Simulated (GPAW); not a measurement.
## In K ELNES/XANES of CaIn (Pm-3m) from DFT

Aim: the near-edge shape at the In K edge of CaIn (Pm-3m), and what the core hole does to it.

Program: GPAW 26.7.0. Level of theory: X-ray absorption from dipole matrix elements to empty bands, plane-wave PAW LDA. Results are calculated unless marked as measured.

## Step 1: Starting point

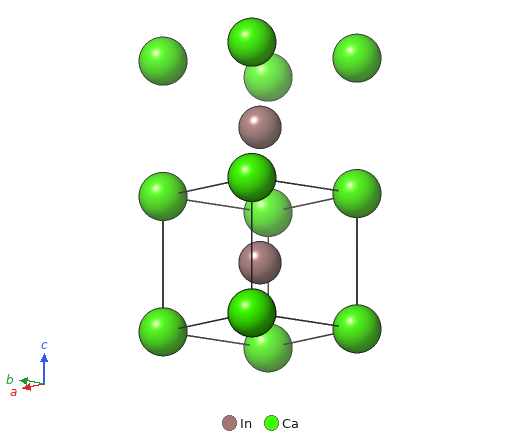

The starting structure, seen from a free direction (indium brown, calcium green). 1×1×2 cells are drawn. Some periodic images of atoms are drawn too.

Structure file:

```
In Ca
1.0
     3.84337    0.00000    0.00000
     0.00000    3.84337    0.00000
     0.00000    0.00000    3.84337
In Ca
1 1
Direct
  0.50000 0.50000 0.50000
  0.00000 0.00000 0.00000
```

## Step 2: The field without a hole

A plain self-consistent run shows whether there is a gap, which decides the set-up of the core-hole run.

scf.py reads:

```python
import numpy as np
from ase import Atoms
from ase.parallel import parprint, paropen
from gpaw import GPAW, PW, FermiDirac, Mixer, MixerDif, setup_paths
from gpaw.test import gen
setup_paths.insert(0, '.')
gen('In', name='nch1s', xcname='LDA', corehole=(1, 0, 0), write_xml=True)
from gpaw.mpi import world
world.barrier()

atoms = Atoms('InCa',
    cell=[[3.84336532, 0, 0],
     [0, 3.84336532, 0],
     [0, 0, 3.84336532]],
    scaled_positions=[[0.5, 0.5, 0.5],
     [0, 0, 0]],
    pbc=True)
atoms.calc = calc = GPAW(legacy_gpaw=True, mode=PW(430), xc='LDA', setups={0: 'nch1s'},
    kpts={'size': (7, 7, 7), 'gamma': True}, occupations=FermiDirac(0.05),
    charge=0, mixer=Mixer(0.1, 5, 50), maxiter=150,
    convergence={'density': 0.0001}, txt='scf.txt')
energy = atoms.get_potential_energy() + calc.get_reference_energy()
ef = calc.get_fermi_level()
out = dict(energy=energy, fermi=ef, forces=atoms.get_forces().tolist())
parprint(f'all-electron energy {energy:.4f} eV, Fermi level {ef:.4f} eV')
ev = np.array([[calc.get_eigenvalues(k, s) for k in range(len(calc.get_ibz_k_points()))] for s in range(calc.get_number_of_spins())])
out['homo'], out['lumo'], out['counts'] = ev[ev < ef].max(), ev[ev > ef].min(), sorted(set((ev < ef).sum((0, 2)).tolist()))
out['filled'] = (ev[:, 0] < ef).sum(1).tolist()
import json
with paropen('out.json', 'w') as f:
    json.dump(out, f)
```

On the command line:

```bash
$ OMP_NUM_THREADS=1 mpirun -n 4 gpaw python scf.py
```

Numbers of over 12 decimals in the logs are rounded to 6 here.

The log of the run:

```text
Input parameters:
  convergence: {density: 0.0001}
  kpts: {gamma: True,
         size: (7, 7, 7)}
  maxiter: 150
  mixer: {backend: pulay,
          beta: 0.1,
          method: separate,
          nmaxold: 5,
          weight: 50}
  mode: {ecut: 430.0,
         name: pw}
  occupations: {fixmagmom: False,
                name: fermi-dirac,
                width: 0.05}
  setups: {0: nch1s}

Initialize ...

[... PAW data sets ...]

Reference energy: -178300.703276  # eV

Spin-paired calculation

[... convergence settings ...]
Symmetries present (total): 48
  [... symmetry matrices ...]

343 k-points: 7 x 7 x 7 Monkhorst-Pack grid
20 k-points in the irreducible part of the Brillouin zone
       k-points in crystal coordinates                weights
   0:     0.00000000    0.00000000    0.00000000          1/343
   1:     0.14285714    0.00000000    0.00000000          6/343
   2:     0.14285714    0.14285714    0.00000000         12/343
   3:     0.14285714    0.14285714    0.14285714          8/343
   4:     0.28571429    0.00000000    0.00000000          6/343
   5:     0.28571429    0.14285714    0.00000000         24/343
   6:     0.28571429    0.14285714    0.14285714         24/343
   7:     0.28571429    0.28571429    0.00000000         12/343
   8:     0.28571429    0.28571429    0.14285714         24/343
   9:     0.28571429    0.28571429    0.28571429          8/343
          ...
  19:     0.42857143    0.42857143    0.42857143          8/343

Wave functions: Plane wave expansion
  Cutoff energy: 430.000 eV
  Number of coefficients (min, max): 1127, 1189
  Pulay-stress correction: 0.000000 eV/Ang^3 (de/decut=0.000000)
  Using FFTW library
  Wavefunction extrapolation:
    Improved wavefunction reuse through dual PAW basis

Occupation numbers: Fermi-Dirac:
  width: 0.0500  # eV

Eigensolver
   Davidson(niter=2)

Densities:
  Coarse grid: 20*20*20 grid
  Fine grid: 40*40*40 grid
  Total Charge: 0.000000

Density mixing:
  Method: separate
  Backend: pulay
  Linear mixing parameter: 0.1
  old densities: 5
  Width of damping distribution: 1.1
  Damping of long wavelength oscillations: 50

[... Hamiltonian set-up ...]
Number of atoms: 2
Number of atomic orbitals: 14
Number of bands in calculation: 14
Number of valence electrons: 23
Bands to converge: occupied

... initialized

Initializing position-dependent things.

Density initialized from atomic densities
Creating initial wave functions:
  14 bands from LCAO basis set

Positions:
   0 In     1.921683    1.921683    1.921683    ( 0.0000,  0.0000,  0.0000)
   1 Ca     0.000000    0.000000    0.000000    ( 0.0000,  0.0000,  0.0000)

Unit cell:
           periodic     x           y           z      points  spacing
  1. axis:    yes    3.843365    0.000000    0.000000    20     0.1922
  2. axis:    yes    0.000000    3.843365    0.000000    20     0.1922
  3. axis:    yes    0.000000    0.000000    3.843365    20     0.1922

  Lengths:   3.843365   3.843365   3.843365
  Angles:   90.000000  90.000000  90.000000

Effective grid spacing dv^(1/3) = 0.1922

iter:   1    -6.584865
iter:   2    -6.793953   -0.86  -1.46
iter:   3    -6.808998   -1.60  -1.55
iter:   4    -6.790891   -2.25  -1.66
iter:   5    -6.798787   -2.44  -1.88
iter:   6    -6.789733c  -3.23  -2.62
iter:   7    -6.789265c  -4.34  -2.78
iter:   8    -6.789119c  -4.28  -2.99
iter:   9    -6.789136c  -5.11  -3.46
iter:  10    -6.789118c  -6.04  -3.66
iter:  11    -6.789119c  -5.68  -3.78
iter:  12    -6.789116c  -7.11  -4.20c
iter:  13    -6.789115c  -7.38  -4.44c
iter:  14    -6.789114c  -7.69c -4.48c

Converged after 14 iterations.

Dipole moment: (0.000000, 0.000000, -0.000000) |e|*Ang

Energy contributions relative to reference atoms: (reference = -178300.703276)

Kinetic:         +7.289284
Potential:       -3.917138
External:        +0.000000
XC:              -9.861071
Entropy (-ST):   -0.011906
Local:           -0.294236
SIC:             +0.000000
--------------------------
Free energy:     -6.795067
Extrapolated:    -6.789114

Showing only first 2 kpts
 Kpt  Band  Eigenvalues  Occupancy
  0     9     -1.86529    2.00000
  0    10      8.48036    0.00000
  0    11      8.48036    0.00000
  0    12      8.48036    0.00000

  1     9     -1.64772    2.00000
  1    10      5.89151    0.00006
  1    11      8.07798    0.00000
  1    12      8.07798    0.00000

Fermi level: 5.36786

No gap
No difference between direct/indirect transitions

Forces in eV/Ang:
  0 In    0.00000    0.00000    0.00000
  1 Ca   -0.00000   -0.00000   -0.00000
Scalar-relativistic atomic LDA calculation for In (Indium, Z=49)
Core hole in 1s state (1s occupation: 2.0)
750 radial gridpoints.
|------------------------------------------------|
|------------------------------------------------|
[... the atom generator's iteration count ...]

Energy contributions:
-------------------------
Kinetic:    +6115.706985
XC:          -154.227029
Potential: -11835.281838
-------------------------
Total:      -5873.801881

state      eigenvalue         ekin         rmax
-----------------------------------------------
1s^2.0 : -1017.581163  1293.631098        0.019
2s^2.0 :  -152.446255   268.061049        0.109
2p^6.0 :  -137.031768   255.000706        0.087
3s^2.0 :   -28.909165    75.654698        0.316
3p^6.0 :   -23.842856    70.276235        0.309
3d^10.0:   -15.913640    63.755979        0.258
4s^2.0 :    -4.386138    20.023956        0.769
4p^6.0 :    -2.868927    16.821852        0.815
4d^10.0:    -0.688051    10.519707        0.931
5s^2.0 :    -0.311406     2.273089        2.145
5p^1.0 :    -0.099218     1.069591        2.831
-----------------------------------------------
(units: Bohr and Hartree)

Generating PAW setup
Kinetic energy of the core from tauc = 6169.397022
Cutoffs:
rc(s)=2.240
rc(p)=2.350
rc(d)=2.170
rc(vbar)=2.230
rc(comp)=2.150
rc(nct)=2.350

Kinetic energy of the core states: 6004.894149
Charge: 0.0
Core electrons: 36.0
Valence electrons: 13.0
Pseudo-core charge: 0.566428
Shape function alpha=2.163
Pseudo-electron charge 6.831912
state    eigenvalue         norm
--------------------------------
5s(2) :    -0.311406     1.087807
*s    :     0.688594
5p(1) :    -0.099218     1.008179
*p    :     0.900782
4d(10):    -0.688051     0.308169
*d    :     0.311949
--------------------------------

Diagonalizing with gridspacing h=0.050

state   all-electron     PAW
-------------------------------
5s:      -0.311406    -0.312130
5p:      -0.099218    -0.099945
4d:      -0.688051    -0.689005
*f:                    0.063553
-------------------------------
all-electron energy -178307.4924 eV, Fermi level 5.3679 eV
```

Elapsed: 3.9 s, on 4 MPI ranks of Arm Neoverse V2, shared host; peak memory 0.17 GiB; 15 s of CPU time.

The mesh shows no gap, so the system is treated as a metal and the core electron is put at the Fermi level (neutral cell).

## Step 3: Spectrum without a core hole, In atom 1

This cheap baseline ignores the attraction of the hole: it shows the absorber's empty states as they are in the ground state. The data set with a hole of occupation 0 only carries the core orbital.

The absorber has 8 Ca at 3.33 Å and 6 In at 3.84 Å (cube and octahedron, as in bcc, site symmetry m-3m).

xas.py reads:

```python
import numpy as np
from ase import Atoms
from ase.parallel import parprint, paropen
from gpaw import GPAW, PW, FermiDirac, Mixer, MixerDif, setup_paths
from gpaw.test import gen
setup_paths.insert(0, '.')
gen('In', name='nch1s', xcname='LDA', corehole=(1, 0, 0), write_xml=True)
from gpaw.mpi import world
world.barrier()

atoms = Atoms('InCa',
    cell=[[3.84336532, 0, 0],
     [0, 3.84336532, 0],
     [0, 0, 3.84336532]],
    scaled_positions=[[0.5, 0.5, 0.5],
     [0, 0, 0]],
    pbc=True)
atoms.calc = calc = GPAW(legacy_gpaw=True, mode=PW(430), xc='LDA', setups={0: 'nch1s'},
    kpts={'size': (9, 9, 9), 'gamma': True}, occupations=FermiDirac(0.1),
    charge=0, mixer=Mixer(0.1, 5, 50), maxiter=150,
    convergence={'density': 0.0001}, txt='scf.txt')
energy = atoms.get_potential_energy() + calc.get_reference_energy()
ef = calc.get_fermi_level()
out = dict(energy=energy, fermi=ef, forces=atoms.get_forces().tolist())
parprint(f'all-electron energy {energy:.4f} eV, Fermi level {ef:.4f} eV')
ev = np.array([[calc.get_eigenvalues(k, s) for k in range(len(calc.get_ibz_k_points()))] for s in range(calc.get_number_of_spins())])
out['homo'], out['lumo'], out['counts'] = ev[ev < ef].max(), ev[ev > ef].min(), sorted(set((ev < ef).sum((0, 2)).tolist()))
out['filled'] = (ev[:, 0] < ef).sum(1).tolist()

from ase.units import Ha
from gpaw.xas import dipole_matrix_elements
nb = int(calc.get_number_of_electrons() / 2) + 37
top = nb
nscf = calc.fixed_density(kpts={'size': (7, 7, 7), 'gamma': True},
    convergence={'eigenstates': 1.0}, txt='nscf.txt')
nscf.diagonalize_full_hamiltonian(nbands=nb)
cell = atoms.cell.array
ops = [cell.T @ U.T @ np.linalg.inv(cell.T) for U in nscf.wfs.kd.symmetry.op_scc]
E = np.arange(-25, 34, 0.1)
fwhm = np.interp(E, [4, 25], [7.91, 7.91])
Y, X, zero, highest = 0, 0, 1e9, 1e9
for spin in range(nscf.get_number_of_spins()):
    wfs = nscf.wfs
    A = dipole_matrix_elements(wfs.setups[0])
    eps = np.zeros((wfs.kd.nibzkpts, nb))
    d = np.zeros((3, A.shape[1], wfs.kd.nibzkpts, nb), complex)
    for kpt in wfs.kpt_u:
        if kpt.s == spin and 0 in kpt.P_ani:
            eps[kpt.k] = kpt.eps_n * Ha
            d[:, :, kpt.k] = (kpt.weight * wfs.nspins / 2) ** 0.5 * np.inner(A, kpt.P_ani[0])
    world.sum(eps)
    world.sum(d)
    T = np.einsum('amkn,bmkn->abkn', d, d.conj()).real
    T = sum(np.einsum('ai,ijkn,bj->abkn', R, T, R) for R in ops) / len(ops)
    empty = eps > ef
    zero, highest = min(zero, eps[empty].min()), min(highest, eps[:, top - 1].min())
    lines = [(eps, T, empty)] if spin == 0 else lines + [(eps, T, empty)]
for eps, T, empty in lines:
    f = np.einsum('aakn->akn', T).reshape(3, -1)
    x = eps.ravel() - zero
    w = np.interp(x, E, fwhm) / 2.35482
    g = np.exp(-0.5 * ((E[:, None] - x) / w) ** 2) / (w * (2 * np.pi) ** 0.5)
    Y = Y + (f * empty.ravel()) @ g.T
    X = X + (f * ~empty.ravel()) @ g.T
out.update(E=E.round(2).tolist(), xas=Y.tolist(), xes=X.tolist(), zero=zero, valid=highest - zero, nk=len(eps), nb=nb)
for i in range(0, len(E), 10):
    parprint(f'{E[i]:7.2f}', *(f'{v:10.3e}' for v in Y[:, i]))
import json
with paropen('out.json', 'w') as f:
    json.dump(out, f)
```

On the command line:

```bash
$ OMP_NUM_THREADS=1 mpirun -n 4 gpaw python xas.py
```

The log of the run:

```text
Input parameters:
  convergence: {density: 0.0001}
  kpts: {gamma: True,
         size: (9, 9, 9)}
  maxiter: 150
  mixer: {backend: pulay,
          beta: 0.1,
          method: separate,
          nmaxold: 5,
          weight: 50}
  mode: {ecut: 430.0,
         name: pw}
  occupations: {fixmagmom: False,
                name: fermi-dirac,
                width: 0.1}
  setups: {0: nch1s}

Initialize ...

[...]
*d    :     0.311949
--------------------------------

Diagonalizing with gridspacing h=0.050

state   all-electron     PAW
-------------------------------
5s:      -0.311406    -0.312130
5p:      -0.099218    -0.099945
4d:      -0.688051    -0.689005
*f:                    0.063553
-------------------------------
all-electron energy -178307.4636 eV, Fermi level 5.5697 eV
[...]
32.00  1.343e-08  1.343e-08  1.343e-08
  33.00  1.132e-08  1.132e-08  1.132e-08
[key lines of the parts left out:]
Converged after 14 iterations.
Dipole moment: (-0.000000, -0.000000, -0.000000) |e|*Ang
Free energy:     -6.778234
Fermi level: 5.56969
```

The job ended after 24 s (4 MPI ranks; peak memory 0.33 GiB; 96 s of CPU time).

The In K spectrum, In atom 1, no core hole (energy from the lowest empty level; intensity scaled to a mean of 1 over the first 20 eV):

| E (eV) | intensity |
| --- | --- |
| -2.0 | 0.30 |
| -0.5 | 0.46 |
| 1.0 | 0.65 |
| 2.5 | 0.82 |
| 4.0 | 0.96 |
| 5.5 | 1.07 |
| 7.0 | 1.14 |
| 8.5 | 1.15 |
| 10.0 | 1.12 |
| 11.5 | 1.08 |
| 13.0 | 1.04 |
| 14.5 | 1.02 |
| 16.0 | 1.01 |
| 17.5 | 1.01 |
| 19.0 | 0.99 |
| 20.5 | 0.97 |
| 22.0 | 0.96 |
| 23.5 | 0.97 |
| 25.0 | 0.99 |
| 26.5 | 1.02 |
| 28.0 | 1.02 |
| 29.5 | 0.96 |

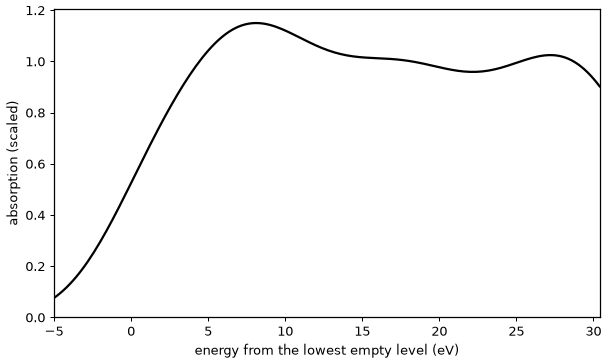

The In K edge, In atom 1, no core hole: main maxima at 8.2 eV.

Main maxima below 27 eV (height): 8.2 eV (1.15). A K edge sees empty p states on the absorber.

The same matrix elements for filled bands give the In K emission of In atom 1 (ground-state approximation; energy from the lowest empty level, largest value 1):

| E (eV) | emission |
| --- | --- |
| -24.0 | 0.00 |
| -22.5 | 0.00 |
| -21.0 | 0.00 |
| -19.5 | 0.00 |
| -18.0 | 0.00 |
| -16.5 | 0.00 |
| -15.0 | 0.00 |
| -13.5 | 0.00 |
| -12.0 | 0.02 |
| -10.5 | 0.04 |
| -9.0 | 0.11 |
| -7.5 | 0.24 |
| -6.0 | 0.44 |
| -4.5 | 0.69 |
| -3.0 | 0.91 |
| -1.5 | 1.00 |
| 0.0 | 0.91 |
| 1.5 | 0.69 |
| 3.0 | 0.43 |

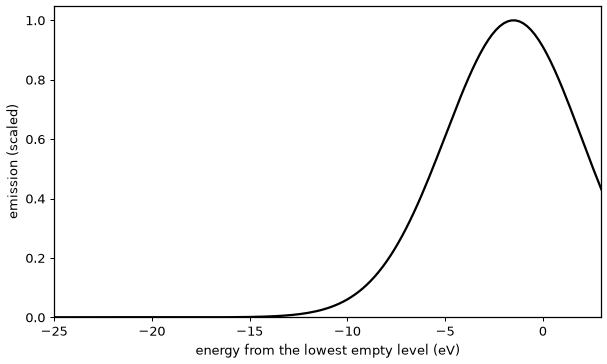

X-ray emission from the filled bands.

Emission maxima: -1.4 eV (1.00).

## Step 4: Supercell without a hole, the energy reference

The photon energy needs a difference of total energies, so the cell and mesh of the coming hole run are first run without a hole.

Changes to scf.py since step 2:

```diff
@@ -10,11 +10,17 @@
 
-atoms = Atoms('InCa',
-    cell=[[3.84336532, 0, 0],
-     [0, 3.84336532, 0],
-     [0, 0, 3.84336532]],
-    scaled_positions=[[0.5, 0.5, 0.5],
-     [0, 0, 0]],
+atoms = Atoms('In4Ca4',
+    cell=[[3.84336532, 3.84336532, 3.84336532],
+     [-3.84336532, 3.84336532, -3.84336532],
+     [-3.84336532, 3.84336532, 3.84336532]],
+    scaled_positions=[[0.5, 0, 0],
+     [0, 0.5, 0],
+     [0.5, 0.5, 0.5],
+     [0, 0, 0.5],
+     [0, 0, 0],
+     [0.5, 0.5, 0],
+     [0, 0.5, 0.5],
+     [0.5, 0, 0.5]],
     pbc=True)
 atoms.calc = calc = GPAW(legacy_gpaw=True, mode=PW(430), xc='LDA', setups={0: 'nch1s'},
-    kpts={'size': (7, 7, 7), 'gamma': True}, occupations=FermiDirac(0.05),
+    kpts={'size': (5, 5, 5), 'gamma': True}, occupations=FermiDirac(0.1),
     charge=0, mixer=Mixer(0.1, 5, 50), maxiter=150,
```

On the command line:

```bash
$ OMP_NUM_THREADS=1 mpirun -n 4 gpaw python scf.py
```

The log of the run:

```text
Input parameters:
  convergence: {density: 0.0001}
  kpts: {gamma: True,
         size: (5, 5, 5)}
  maxiter: 150
  mixer: {backend: pulay,
          beta: 0.1,
          method: separate,
          nmaxold: 5,
          weight: 50}
  mode: {ecut: 430.0,
         name: pw}
  occupations: {fixmagmom: False,
                name: fermi-dirac,
                width: 0.1}
  setups: {0: nch1s}

Initialize ...

[...]
*s    :     0.688594
5p(1) :    -0.099218     1.008179
*p    :     0.900782
4d(10):    -0.688051     0.308169
*d    :     0.311949
--------------------------------

Diagonalizing with gridspacing h=0.050

state   all-electron     PAW
-------------------------------
5s:      -0.311406    -0.312130
5p:      -0.099218    -0.099945
4d:      -0.688051    -0.689005
*f:                    0.063553
-------------------------------
all-electron energy -713229.8997 eV, Fermi level 5.5344 eV
[key lines of the parts left out:]
Converged after 16 iterations.
Dipole moment: (-0.000000, 0.000000, -0.000000) |e|*Ang
Free energy:    -27.141351
Fermi level: 5.53443
```

The job ended after 24 s (4 MPI ranks; peak memory 0.26 GiB).

Reference energy: -713229.900 eV with the cores included.

(Part 1 of 3 ends here.)

[Banner, clock and machine lines of the logs are left out without a mark of their own.]

[Logs are printed without paths, hosts, clocks, repeated set-up lines and the standing remarks that a program may print on its own settings, such as how far it seeks lower states.]

[Hosts, paths, dates, database ids (printed as entryN), source tags and the programs' standing remarks are cut or masked in the printed files.]

[Lists of maxima count a maximum above −3 eV only where it reaches 4 % of the highest in the window and stands out from its surroundings by 2 % of it (1.5 % where it reaches 55 %); shoulders and weaker maxima are passed over, and of the rest the first, up to two pre-edge ones and the few strongest are named.]
